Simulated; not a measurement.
## A point defect in MgO: an electron-density study

Supercell: a = 8.95 Å, b = 8.95 Å, c = 8.95 Å, α = 60.00°, β = 60.00°, γ = 60.00°.

Method: DFT PBE, scalar-relativistic, plane waves, PAW.

Core electrons are frozen (PAW), so the maps are meaningful between the atoms, not at the nuclei.

## 1. The defect

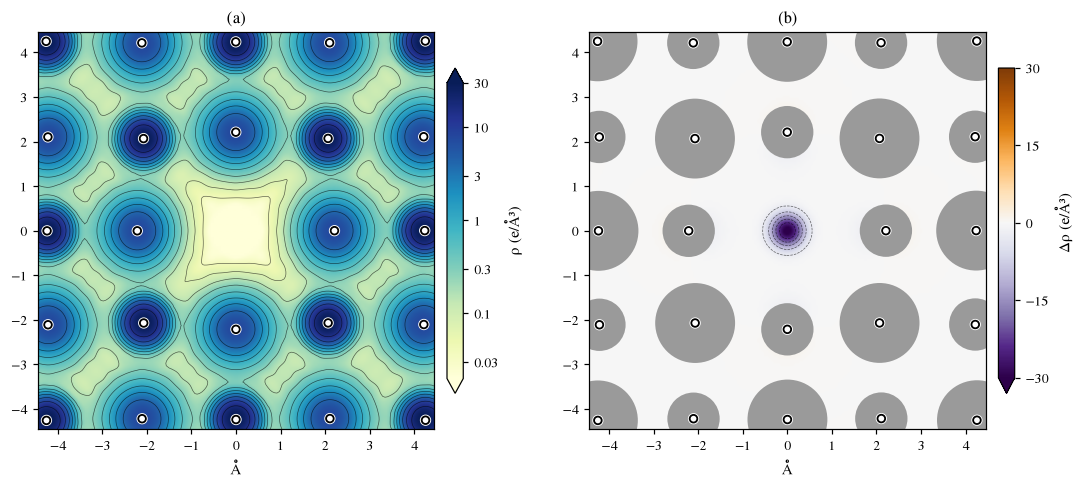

A point defect in MgO, in a 54-site supercell (relaxed): (a) valence pseudo-density and (b) its difference from the perfect crystal, on a plane through the defect site (centre) and two of its neighbours; periodic copies of the defect may show near the edges. Circles mark nuclei; grey discs cover the cores in (b).

Host space group Fm-3m; k mesh 2×2×2, Gaussian smearing of 0.05 eV; spin-polarised. Periodic copies of the defect are only 8.9 Å apart, so its states may overlap. The defect started at one place with small seeded moments; other sites and spin states weren't tried.

Which defect is it: an oxygen vacancy, a magnesium vacancy or interstitial Li?

A magnesium vacancy: the site holds no atom, and the density that its bonds or shells gave is missing. Counted by group (filled d shells left out), the cell holds 2 valence electrons fewer than the perfect one.

## 2. Spin

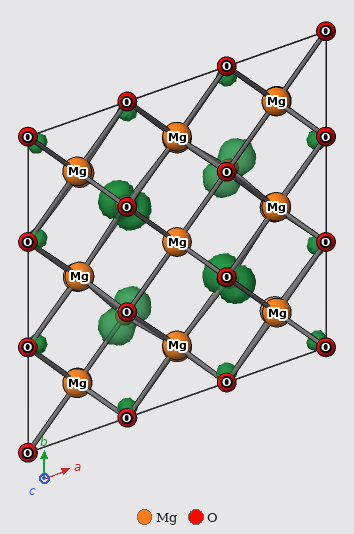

A magnesium vacancy in MgO (54-site supercell, relaxed). Spin density (up less down): green surfaces at +0.06, none at −0.06 e/Å³, in the supercell (defect at the centre) seen along the c axis.

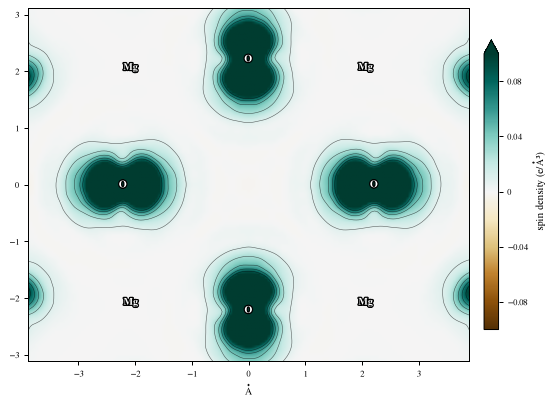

Second picture: a map on a plane through the defect site (centre) and two of its neighbours; periodic copies of the defect may show near the edges.

What does the spin density show?

The supercell carries 2.0 μB.
The unpaired spin is partly localised: about 30 % of it stands above the even share that like atoms far from the site hold, and about 60 % lies on the six atoms within 2.3 Å of the site, out of 53. The largest shares are on six O atoms 2.2 Å from the site (60 % together).
Shares are sums over atomic cells sized by the Bader volumes.
Semilocal functionals tend to spread such a state over equivalent atoms; it may sit on fewer of them in truth.
Semilocal functionals spread out holes in oxides and halides, where they can trap themselves on one or two anions.
The cell has no gap at its Fermi level, and in so small a cell a shallow state also piles up near the site, so this doesn't show a bound level.

## 3. Changing the charge

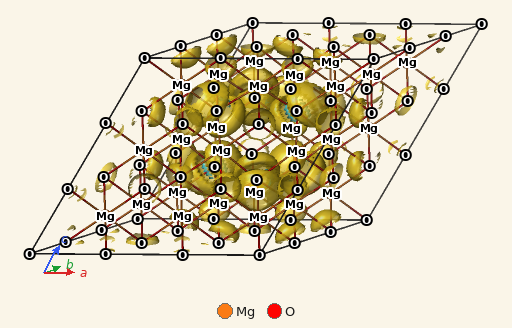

*A magnesium vacancy in MgO (54-site supercell, charge −1 at the neutral defect's positions). Change of density from the neutral defect, for each electron added, positive where density is gained: yellow surfaces at +0.004 and cyan ones at −0.004 1/Å³, in the supercell (defect at the centre) seen at an oblique angle (the regions close to the nuclei are left out). Cores are masked to 0.9 Å (Mg) and 0.6 Å (O).*

Host space group Fm-3m; k mesh 2×2×2, Gaussian smearing of 0.05 eV; spin-polarised; the charge is compensated by a uniform background, with no correction for the cell's size. Periodic copies of the defect are only 8.9 Å apart, so its states may overlap. The defect started at one place with small seeded moments; other sites and spin states weren't tried.

Does the defect hold the charge?

The map is the change of the whole density, so it holds the host's screening as well as the carrier: about 10 % of it stands above the even share that like atoms far from the site hold, and about 35 % lies on the six atoms within 2.3 Å of the site, out of 53. The largest shares are on six O atoms 2.2 Å from the site (35 % together). Shares are sums over atomic cells sized by the Bader volumes. The moment goes from 2.0 to 1.0 μB. The moment changes by about one μB, so the electron added is of one spin; this alone doesn't say whether it belongs to the defect or to a host band. The neutral cell has no gap at its Fermi level: its highest electrons sit in a partly filled band, so moments needn't be whole; PBE's narrow gaps, its spreading of carriers and the small cell can add to this.

Run times: 95 s (neutral defect), 3 s (perfect supercell) and 93 s (charged defect), on 4 threads of Intel(R) Xeon(R) 6975P-C (Granite Rapids), with other jobs on the host.
